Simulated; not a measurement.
# Work function of Al(111): what the settings cost and change

How far do functional and pseudopotentials move the work function of Al(111), and at what cost?

Main program and level: unnamed code; plane-wave DFT, PBE, built-in PAW, in the first sound run; inputs show where later runs differ.

The experiments to compare with:

“Properties of real metallic surfaces: Effects of density functional semilocality and van der Waals nonlocality” (2017, arxiv:1702.08515) quotes from earlier work for Al (clean (111) face, a compiled value): work function (clean (111) face, a compiled value) 4.32 eV.

## (1) Set-up

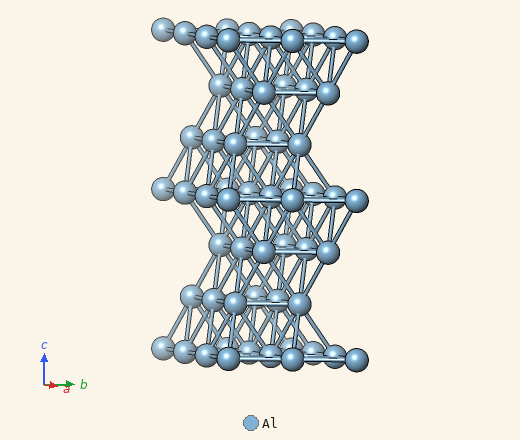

The cell as given, from the side, with the c axis up (aluminium light blue). 3×2×1 cells are drawn. Some periodic images of atoms are drawn too.

The cell holds 7 atoms: 7 Al. Its edges and angles: a = 2.864 Å, b = 2.864 Å, c = 32.030 Å, α = 90.0°, β = 90.0°, γ = 60.0°. Vacuum lies along c.

## (2) Slab, setting PBE, built-in PAW (420 eV)

A work function rests on the faint tail of the density, so the SCF threshold is tight. PBE on the default files comes first; the next runs keep the geometry and change functional or files, each at the cutoff that its files recommend; a relaxation and, for heavy metals, spin-orbit coupling close the ladder.

Contents of input.yaml:

```yaml
crystal:
  lattice:
    - [2.8637824638, 0.0, 0.0]
    - [1.4318912319, 2.4801083646, 0.0]
    - [0.0, 0.0, 32.0296115413]
  atoms:
    - { symbol: Al, position: [0.0, 0.0, 0.2809899829] }
    - { symbol: Al, position: [0.3333333333, 0.3333333333, 0.3539933219] }
    - { symbol: Al, position: [0.6666666667, 0.6666666667, 0.426996661] }
    - { symbol: Al, position: [0.0, 0.0, 0.5] }
    - { symbol: Al, position: [0.3333333333, 0.3333333333, 0.573003339] }
    - { symbol: Al, position: [0.6666666667, 0.6666666667, 0.6460066781] }
    - { symbol: Al, position: [0.0, 0.0, 0.7190100171] }
kpoints:
  mp_grid: { grid: [16, 16, 1] }
hamiltonian:
  xc: pbe
scf:
  occupations: { method: fermi_dirac, width: 0.1 }
  convergence: { dr2_threshold: 1.0e-09 }
efield:
  axis: 3
  dipole_correction: true
  ramp_position: 0.97
  ramp_width: 0.06
output:
  write_potential: true
  write_density: true
  volumetric_format: npy
  elf: true
```

The run is started by

```
$ dft run input.yaml --threads 2 --pin off --max-ram 3072MiB --backend cpu --events-out ev --progress --plain --runs-dir out
```

Numbers of over 12 decimals in the logs are rounded to 6 here.

The program printed:

```text
Engine: dft, aarch64-unknown-linux-gnu
Pseudopotentials: kind: paw
Pseudopotential: Al, paw, valence charge 3, recommended cutoff 420 eV (normal), Al.paw
Functional definition: PBE
  parameter kappa = 0.804
  parameter beta = 0.066725
  exchange = pbe_x(kappa = kappa, mu = beta*pi^2/3)
  correlation = pbe_c(beta = beta)
Crystal: 7 atoms, lattice volume = 227.490 Å³
Basis set: ecut = 420 eV, 4463 PW (Γ)
Bands: 18, of which v1, the nominal top of the filled ones, is band 11 counted from 1 (10 counted from 0)
Symmetry: 6 space group operations
k-points: 30 of 256 (time reversal used)
Non-local potential: Al, projectors of the file, l = 0: 2, l = 1: 2, l = 2: 1
PAW form: soft (Blöchl's): semilocal exchange-correlation on the pseudo side does not see the compensation charge
PAW one-centre angular grid: Al, 110 points (default); XC on 64 Gauss nodes
Initial density: superposition of atomic densities (neutral atoms: chi_scale 0, normalization atom), corrected by the library's trained network
Initial wavefunctions: pseudopotential atomic-orbital guess
Functional: x = pbe(κ = 0.804, μ = 0.219515), c = pbe(β = 0.066725)
SCF iter   1: F=—  HF=-3761.839399 eV  |F-HF|=—  |Δ(HF+E_count)|=         —  Δρ=1.06e-3  dr2=2.04e-2  ethr=1.77e-3  p=0.000 e·Å  D=2.54e-14 V/Å  ΔV_dip=-0.00 eV  dr2_dipole=4.49e-6  V_vac-E_F(+/−)=3.96/3.96 eV  ⟨swp⟩=9.8  Hψ=4135  notcnv=0  defer=1
efield: sawtooth ramp at fractional position 0.9700 (set: `efield.ramp_position`, or a place that a band, a saddle search or an elastic batch's reference lends), width 0.0600; the density the first Hamiltonian is built on has a dipole p = 0.000 e·Å; the dipole correction subtracts the counter field D = 2.54e-14 V/Å, which shifts the + side's vacuum level by -0.00 eV against the − side's; the planar-averaged density in the ramp window peaks in size at 8.2e-6 e/Å³
preconditioner: auto → LDOS  [metal: Δε(μ)=0.022 eV  Ē_g=6.880 eV  σ=0.100 eV  W_gap=0.06  n_scr=18 (ndim 8)  ℏωp=11.3 eV  f_vac=0.412  D(μ)=2.88/eV (n_scr^D=14)  β→1.0]
SCF iter   2: F=—  HF=-3761.838989 eV  |F-HF|=—  |Δ(HF+E_count)|=   4.10e-4  Δρ=2.83e-4  dr2=3.62e-4  ethr=9.72e-5  p=-0.000 e·Å  D=-1.65e-5 V/Å  ΔV_dip=0.00 eV  dr2_dipole=4.63e-6  V_vac-E_F(+/−)=4.04/4.04 eV  ⟨swp⟩=1.9  Hψ=926  notcnv=0  defer=10
SCF iter   3: F=—  HF=-3761.839027 eV  |F-HF|=—  |Δ(HF+E_count)|=   3.87e-5  Δρ=9.13e-5  dr2=9.67e-5  ethr=1.72e-6  p=0.000 e·Å  D=2.09e-7 V/Å  ΔV_dip=-0.00 eV  dr2_dipole=2.35e-9  V_vac-E_F(+/−)=4.04/4.04 eV  ⟨swp⟩=2.6  Hψ=1082  notcnv=0  defer=10
SCF iter   4: F=—  HF=-3761.839025 eV  |F-HF|=—  |Δ(HF+E_count)|=   2.97e-6  Δρ=2.61e-5  dr2=1.11e-5  ethr=4.61e-7  p=0.000 e·Å  D=2.00e-6 V/Å  ΔV_dip=-0.00 eV  dr2_dipole=3.49e-8  V_vac-E_F(+/−)=4.04/4.04 eV  ⟨swp⟩=1.5  Hψ=632  notcnv=0  defer=10
SCF iter   5: F=—  HF=-3761.839026 eV  |F-HF|=—  |Δ(HF+E_count)|=   1.78e-6  Δρ=5.04e-6  dr2=1.49e-7  ethr=5.29e-8  p=0.000 e·Å  D=5.74e-7 V/Å  ΔV_dip=-0.00 eV  dr2_dipole=2.31e-9  V_vac-E_F(+/−)=4.04/4.04 eV  ⟨swp⟩=2.4  Hψ=734  notcnv=0  defer=10
SCF iter   6: F=—  HF=-3761.839042 eV  |F-HF|=—  |Δ(HF+E_count)|=   1.61e-5  Δρ=1.08e-6  dr2=8.95e-9  ethr=7.12e-10  p=0.000 e·Å  D=1.23e-7 V/Å  ΔV_dip=-0.00 eV  dr2_dipole=6.68e-11  V_vac-E_F(+/−)=4.04/4.04 eV  ⟨swp⟩=2.6  Hψ=991  notcnv=0  defer=10
SCF iter   7: F=—  HF=-3761.839042 eV  |F-HF|=—  |Δ(HF+E_count)|=   4.41e-9  Δρ=2.75e-7  dr2=1.56e-9  ethr=4.76e-12  p=0.000 e·Å  D=9.38e-9 V/Å  ΔV_dip=-0.00 eV  dr2_dipole=6.69e-13  V_vac-E_F(+/−)=4.04/4.04 eV  ⟨swp⟩=8.5  Hψ=2174  notcnv=0
SCF iter   8: F=-3761.839042 eV  HF=-3761.839042 eV  |F-HF|=1.37e-10  |Δ(HF+E_count)|=  7.28e-12  Δρ=1.03e-7  dr2=1.61e-10  ethr=4.76e-12  p=-0.000 e·Å  D=-7.49e-9 V/Å  ΔV_dip=0.00 eV  dr2_dipole=1.50e-13  V_vac-E_F(+/−)=4.04/4.04 eV  ⟨swp⟩=2.3  Hψ=958  notcnv=0
SCF 1 converged in 8 iterations: F = -3761.839042 eV  dr2 = 1.61e-10
  greatest PAW one-centre occupation: 0.463 electrons in one spin orbital (limit 2), on the Al atom at site 0 (counted from 0), in its partial waves of l = 0
WARN: The output density's exchange-correlation potential varies sharply where the density is thin. Do not read a vacuum level from v_tot or v_xc, or from such a field of the output density. On a cell that repeats whose density bears no net charge and no dipole along the vacuum's axis use v_es (v_loc + v_h of the components); under efield.dipole_correction with no amplitude use v_es + v_field, which holds any externa [...]
SCF converged after 8 iterations
Free energy (F): -3761.839042 eV
Harris-Foulkes:  -3761.839042 eV  (|F-HF|=1.37e-10)
Internal energy: -3761.744076 eV  (E = F + TS)
E sigma→0 (E₀):  -3761.791559 eV
Entropy (-TS):   -0.094966 eV (-13.567 meV/atom)
Fermi energy:    2.092448 eV
Dipole field:    D = 0.000000 V/Å  (p = 0.000001 e·Å, saw-weighted, corrected)
Work function:   Φ+ = 4.0389 eV   Φ− = 4.0389 eV
Levels:          The Fermi level and band energies are counted from a zero that moves with the ramp; work functions are not
--- Per-component energies (eV) ---
  E_band       = -45.710220
  E_kinetic    = 155.102881
  E_local      = -7133.620934  (includes V_loc(G=0)·N_el)
  E_nonlocal   = 72.611242
  E_hartree    = 3542.550434
  E_xc         = -275.711253
  E_vxc        = -199.440476  (∫ρ·V_xc dr)
  E_paw        = -3271.150298  (= ΣΔE_a)
  E_vpaw       = -25.463175  (= ΣTr[D̂ρ^β])
  E_aug_tail   = -0.000015  (compensation charges beyond the density's cutoff)
  E_efield     = 0.000000  (sawtooth field / dipole correction)
  E_vefield    = 0.000000  (∫n·V_field dr)
  E_ewald      = 3148.473868
  E_smearing   = -0.094966  (= −TS)
  E_closure    = -0.000000  (closes the sum)
  Σ components = -3761.839042   (vs F -3761.839042, Δ=0.00e0)
--- Band table (eV; the first three rows and the last of 30) ---
  k-point 0: bands = [... 7 lower, -1.7315, 0.0767, 1.9234, 3.7203, 5.1580, 5.8376, 6.6035, 6.6101, ... 3 higher]
  k-point 1: bands = [... 7 lower, -1.6437, 0.1647, 2.0100, 3.8057, 5.2455, 5.9300, 6.6916, 6.7013, ... 3 higher]
  k-point 2: bands = [... 7 lower, -1.3804, 0.4274, 2.2677, 4.0573, 5.5016, 6.2040, 6.9421, 6.9728, ... 3 higher]
  k-point 29: bands = [... 7 lower, -0.2102, 0.2674, 0.3378, 0.5194, 0.9612, 1.2989, 1.7369, 2.5821, ... 3 higher]
```

The job ended after 8.6 s (2 threads of Arm Neoverse V2, shared host; peak memory 0.44 GiB).

The column dr2 measures how far the density is from self-consistency, as an energy; F and HF (Harris–Foulkes) agree once it is small.

Numbers from this step:

```
energy at zero smearing   : -3761.7916 eV
work function, upper face : 4.039 eV
```

Running mean over 2.338 Å of the planar mean; the ramp of the sawtooth is left out. The electron's electrostatic potential energy less the Fermi level by z:

| z (Å) | electron's electrostatic potential energy less the Fermi level (eV) |
| --- | --- |
| 5.0 | 4.03 |
| 7.5 | 1.02 |
| 10.0 | -4.57 |
| 12.5 | -4.61 |
| 15.0 | -4.60 |
| 17.5 | -4.61 |
| 20.0 | -4.60 |
| 22.5 | -4.55 |
| 25.0 | 2.86 |
| 27.5 | 4.04 |

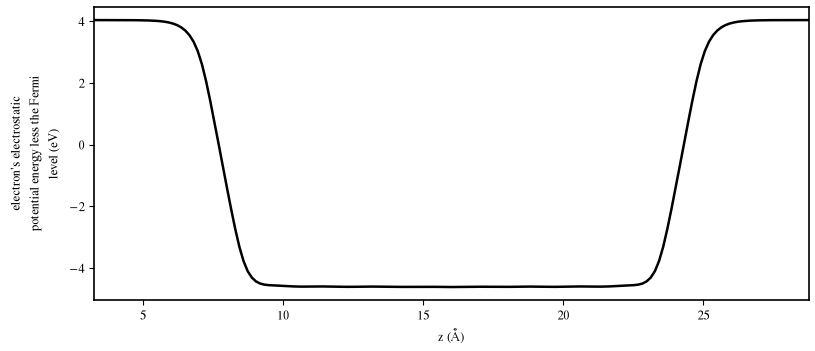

Electron's electrostatic potential energy less the Fermi level against z.

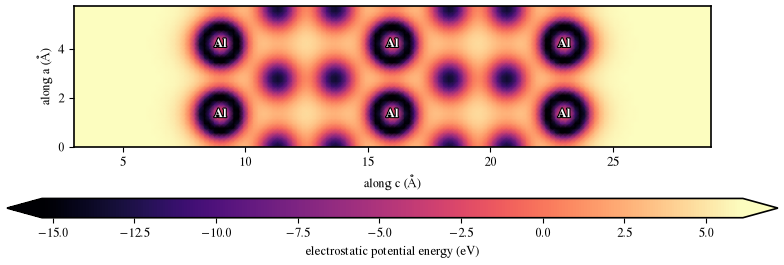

Electrostatic potential energy in the ca plane at fractional y = 0.000, with atoms of Al within 0.2 Å of it. With pseudopotentials it is smooth inside the atoms' cores, unlike the true potential. The map starts off the cell's origin, so that atoms lie inside it. The far vacuum is left out of the map.

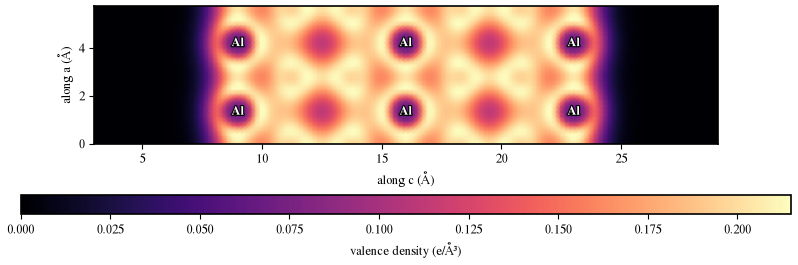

Valence density in the ca plane at fractional y = 0.000, with atoms of Al within 0.2 Å of it. It is the smooth field of the valence electrons, not physical close to the nuclei. The map starts off the cell's origin, so that atoms lie inside it. The far vacuum is left out of the map.

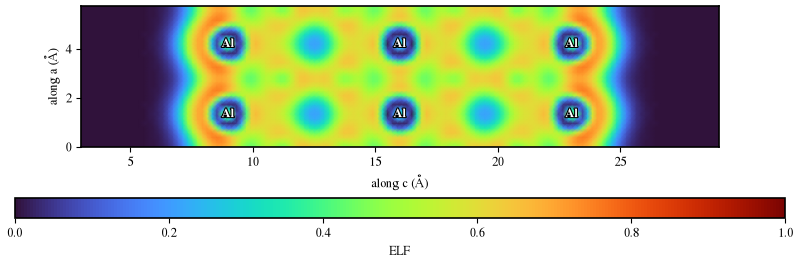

ELF in the ca plane at fractional y = 0.000, with atoms of Al within 0.2 Å of it. It is the smooth field of the valence electrons, not physical close to the nuclei. The map starts off the cell's origin, so that atoms lie inside it. The far vacuum is left out of the map.

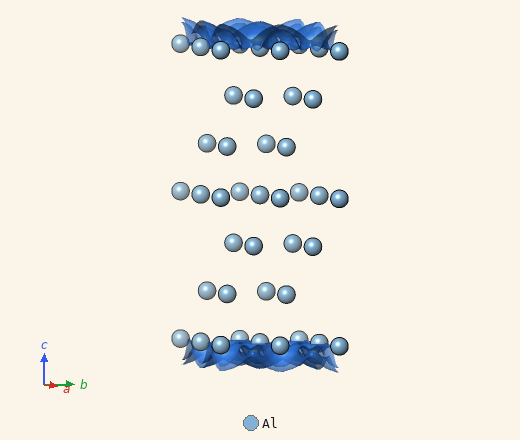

Surface of ELF = 0.69. 2×2×1 cells are drawn.

The work function is 4.039 eV.

## (3) Slab

This step: plane-wave DFT, LDA, built-in PAW.

Changes to input.yaml since step 2:

```diff
@@ -16,3 +16,3 @@
 hamiltonian:
-  xc: pbe
+  xc: lda
 scf:
@@ -29,2 +29 @@
   volumetric_format: npy
-  elf: true
```

The program printed:

```text
[...]
Crystal: 7 atoms, lattice volume = 227.490 Å³
Basis set: ecut = 420 eV, 4463 PW (Γ)
Bands: 18, of which v1, the nominal top of the filled ones, is band 11 counted from 1 (10 counted from 0)
Symmetry: 6 space group operations
k-points: 30 of 256 (time reversal used)
[...]
k-point 0: bands = [... 7 lower, -1.8781, -0.0980, 1.7300, 3.5100, 4.9752, 5.7895, 6.5306, 6.5567, ... 3 higher]
  k-point 1: bands = [... 7 lower, -1.7906, -0.0102, 1.8165, 3.5955, 5.0622, 5.8810, 6.6217, 6.6452, ... 3 higher]
  k-point 2: bands = [... 7 lower, -1.5283, 0.2520, 2.0742, 3.8477, 5.3164, 6.1516, 6.8830, 6.9064, ... 3 higher]
  k-point 29: bands = [... 7 lower, -0.3897, 0.0998, 0.1531, 0.3514, 0.7889, 1.1191, 1.5692, 2.3574, ... 3 higher]
[key lines of the parts left out:]
SCF converged after 7 iterations
Free energy (F): -3589.258400 eV
Fermi energy:    1.908970 eV
Dipole field:    D = -0.000001 V/Å  (p = -0.000002 e·Å, saw-weighted, corrected)
Work function:   Φ+ = 4.2066 eV   Φ− = 4.2065 eV
```

The job ended after 8.1 s (2 threads; peak memory 0.43 GiB).

The work function is 4.207 eV, +0.168 eV from the run “PBE, built-in PAW (420 eV)”, at 0.94 times its CPU time.

## (4) Run

This step: plane-wave DFT, PBEsol, built-in PAW.

Changes to input.yaml since step 3:

```diff
@@ -16,3 +16,3 @@
 hamiltonian:
-  xc: lda
+  xc: pbesol
 scf:
```

The program printed:

```text
[...]
Crystal: 7 atoms, lattice volume = 227.490 Å³
Basis set: ecut = 420 eV, 4463 PW (Γ)
Bands: 18, of which v1, the nominal top of the filled ones, is band 11 counted from 1 (10 counted from 0)
Symmetry: 6 space group operations
k-points: 30 of 256 (time reversal used)
[...]
k-point 0: bands = [... 7 lower, -1.7867, 0.0186, 1.8597, 3.6633, 5.1482, 5.8633, 6.5999, 6.6173, ... 3 higher]
  k-point 1: bands = [... 7 lower, -1.6989, 0.1065, 1.9463, 3.7486, 5.2351, 5.9557, 6.6885, 6.7081, ... 3 higher]
  k-point 2: bands = [... 7 lower, -1.4357, 0.3692, 2.2039, 3.9999, 5.4889, 6.2300, 6.9415, 6.9771, ... 3 higher]
  k-point 29: bands = [... 7 lower, -0.2661, 0.2107, 0.2826, 0.4653, 0.9064, 1.2409, 1.6818, 2.5227, ... 3 higher]
[key lines of the parts left out:]
SCF converged after 7 iterations
Free energy (F): -3671.013251 eV
Fermi energy:    2.034548 eV
Dipole field:    D = 0.000001 V/Å  (p = 0.000002 e·Å, saw-weighted, corrected)
Work function:   Φ+ = 4.0981 eV   Φ− = 4.0982 eV
```

It took 7.6 s on 2 threads; peak memory 0.44 GiB; 15 s of CPU time.

The work function is 4.098 eV, +0.059 eV from the run “PBE, built-in PAW (420 eV)”, at 0.90 times its CPU time.

## (5) Slab

This step: plane-wave DFT, RPBE, built-in PAW.

Changes to input.yaml since step 4:

```diff
@@ -16,3 +16,3 @@
 hamiltonian:
-  xc: pbesol
+  xc: rpbe
 scf:
```

The program printed:

```text
[...]
Crystal: 7 atoms, lattice volume = 227.490 Å³
Basis set: ecut = 420 eV, 4463 PW (Γ)
Bands: 18, of which v1, the nominal top of the filled ones, is band 11 counted from 1 (10 counted from 0)
Symmetry: 6 space group operations
k-points: 30 of 256 (time reversal used)
[...]
k-point 0: bands = [... 7 lower, -1.6649, 0.1608, 2.0151, 3.8106, 5.1904, 5.8120, 6.6174, 6.6210, ... 3 higher]
  k-point 1: bands = [... 7 lower, -1.5770, 0.2487, 2.1016, 3.8960, 5.2786, 5.9043, 6.7046, 6.7128, ... 3 higher]
  k-point 2: bands = [... 7 lower, -1.3133, 0.5115, 2.3590, 4.1474, 5.5373, 6.1782, 6.9520, 6.9860, ... 3 higher]
  k-point 29: bands = [... 7 lower, -0.1228, 0.3461, 0.4278, 0.5970, 1.0411, 1.3853, 1.8127, 2.7015, ... 3 higher]
[key lines of the parts left out:]
SCF converged after 7 iterations
Free energy (F): -3782.492557 eV
Fermi energy:    2.179984 eV
Dipole field:    D = -0.000001 V/Å  (p = -0.000002 e·Å, saw-weighted, corrected)
Work function:   Φ+ = 3.9646 eV   Φ− = 3.9646 eV
```

Elapsed: 7.6 s, on 2 threads; peak memory 0.44 GiB; 15 s of CPU time.

The work function is 3.965 eV, -0.074 eV from the run “PBE, built-in PAW (420 eV)”, at 0.90 times its CPU time.

## (6) Run

This step: plane-wave DFT, r2SCAN, built-in PAW.

Changes to input.yaml since step 5:

```diff
@@ -16,3 +16,3 @@
 hamiltonian:
-  xc: rpbe
+  xc: r2scan
 scf:
```

The program printed:

```text
[...]
Crystal: 7 atoms, lattice volume = 227.490 Å³
Basis set: ecut = 500 eV, 5733 PW (Γ), exchange–correlation on 96×96×960 points (64 copies of the dense FFT grid, shifted against one another)
Bands: 18, of which v1, the nominal top of the filled ones, is band 11 counted from 1 (10 counted from 0)
Symmetry: 6 space group operations
[...]
k-point 0: bands = [... 7 lower, -2.0764, -0.0740, 1.9095, 3.8525, 5.4270, 6.0754, 6.8348, 6.8523, ... 3 higher]
  k-point 1: bands = [... 7 lower, -1.9821, 0.0196, 2.0012, 3.9419, 5.5167, 6.1692, 6.9247, 6.9442, ... 3 higher]
  k-point 2: bands = [... 7 lower, -1.6994, 0.2991, 2.2735, 4.2044, 5.7782, 6.4477, 7.1800, 7.2166, ... 3 higher]
  k-point 29: bands = [... 7 lower, -0.3572, 0.1141, 0.2375, 0.3827, 0.8591, 1.2368, 1.6646, 2.7250, ... 3 higher]
[key lines of the parts left out:]
SCF converged after 8 iterations
Free energy (F): -3782.042565 eV
Fermi energy:    2.082853 eV
Dipole field:    D = 0.000000 V/Å  (p = 0.000000 e·Å, saw-weighted, corrected)
Work function:   Φ+ = 4.0864 eV   Φ− = 4.0864 eV
```

Elapsed: 16 s, on 2 threads; peak memory 0.86 GiB; 32 s of CPU time.

The work function is 4.086 eV, +0.047 eV from the run “PBE, built-in PAW (420 eV)”, at 1.9 times its CPU time.

## (7) Slab

This step: plane-wave DFT, PBE, JTH PAW.

Changes to input.yaml since step 6:

```diff
@@ -16,3 +16,4 @@
 hamiltonian:
-  xc: r2scan
+  xc: pbe
+  pseudopotentials: { kind: paw, source: jth }
 scf:
```

The program printed:

```text
[...]
k-point 0: bands = [... 7 lower, -1.7423, 0.0702, 1.9195, 3.7194, 5.1592, 5.8359, 6.6041, 6.6058, ... 3 higher]
  k-point 1: bands = [... 7 lower, -1.6543, 0.1582, 2.0062, 3.8050, 5.2468, 5.9283, 6.6923, 6.6972, ... 3 higher]
  k-point 2: bands = [... 7 lower, -1.3906, 0.4213, 2.2642, 4.0570, 5.5033, 6.2027, 6.9427, 6.9695, ... 3 higher]
  k-point 29: bands = [... 7 lower, -0.2169, 0.2610, 0.3319, 0.5122, 0.9554, 1.2948, 1.7324, 2.5782, ... 3 higher]
[key lines of the parts left out:]
SCF converged after 8 iterations
Free energy (F): -3761.450618 eV
Fermi energy:    2.088991 eV
Dipole field:    D = 0.000000 V/Å  (p = 0.000000 e·Å, saw-weighted, corrected)
Work function:   Φ+ = 4.0412 eV   Φ− = 4.0412 eV
```

The job ended after 12 s (2 threads; peak memory 0.54 GiB; 23 s of CPU time).

The work function is 4.041 eV, +0.002 eV from the run “PBE, built-in PAW (420 eV)”, at 1.4 times its CPU time.

## (8) Run

This step: plane-wave DFT, PBE, norm-conserving.

Changes to input.yaml since step 7:

```diff
@@ -17,3 +17,3 @@
   xc: pbe
-  pseudopotentials: { kind: paw, source: jth }
+  pseudopotentials: { kind: nc }
 scf:
```

The program printed:

```text
[...]
Crystal: 7 atoms, lattice volume = 227.490 Å³
Basis set: ecut = 544.227725 eV, 6709 PW (Γ)
Bands: 18, of which v1, the nominal top of the filled ones, is band 11 counted from 1 (10 counted from 0)
Symmetry: 6 space group operations
k-points: 30 of 256 (time reversal used)
[...]
k-point 0: bands = [... 7 lower, -1.7449, 0.0656, 1.9147, 3.7147, 5.1530, 5.8426, 6.5991, 6.6493, ... 3 higher]
  k-point 1: bands = [... 7 lower, -1.6570, 0.1536, 2.0014, 3.8002, 5.2407, 5.9349, 6.6873, 6.7406, ... 3 higher]
  k-point 2: bands = [... 7 lower, -1.3934, 0.4166, 2.2593, 4.0522, 5.4972, 6.2085, 6.9403, 7.0101, ... 3 higher]
  k-point 29: bands = [... 7 lower, -0.2211, 0.2574, 0.3279, 0.5090, 0.9518, 1.2907, 1.7289, 2.5716, ... 3 higher]
[key lines of the parts left out:]
SCF converged after 8 iterations
Free energy (F): -1170.324736 eV
Fermi energy:    2.083899 eV
Dipole field:    D = -0.000002 V/Å  (p = -0.000002 e·Å, saw-weighted, corrected)
Work function:   Φ+ = 4.0421 eV   Φ− = 4.0420 eV
```

Run time: 11 s. Hardware: 2 threads; peak memory 0.45 GiB.

The work function is 4.042 eV, +0.003 eV from the run “PBE, built-in PAW (420 eV)”, at 1.3 times its CPU time.

(Part 1 of 2 ends here.)

[Logs are printed without paths, hosts, clocks, repeated set-up lines and the standing remarks that a program may print on its own settings, such as how far it seeks lower states.]

[Hosts, paths, dates, database ids (printed as entryN), source tags and the programs' standing remarks are cut or masked in the printed files.]

[Maps of the electrostatic potential energy from the program leave out the sawtooth potential of an applied field or a dipole correction, so their vacuum need not be flat; planar profiles and work functions include it.]
